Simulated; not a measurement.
# Bands of RbScS₂ along high-symmetry lines

RbScS₂, trigonal, space group R3̄m (No. 166); a = 3.830 Å and c = 22.656 Å. The plot shows bands taken from a PBEsol calculation by the program (a plane-wave cutoff of 420 eV and 8 × 8 × 8 k-points). Dots are the computed points. Zero is the top of the valence band.

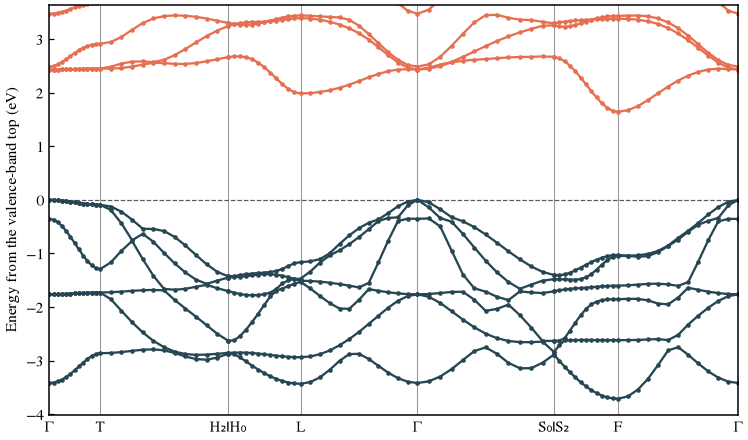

**Where on the path is the highest filled state?** At Γ.

**Where does the lowest empty state lie?** At F.

**Is the gap on this path direct, and how large is it?** Indirect, 1.64 eV; the smallest vertical gap is 2.43 eV.

Gaps from PBEsol tend to fall short of measured ones, often by a third or more.

The run (SCF, bands and DOS, PBEsol, RbScS2, 4 atoms, k-mesh 8×8×8, cutoff 420 eV, dense mesh 14×14×14) took 8.7 s on 4 threads of Arm Neoverse V2, shared host.
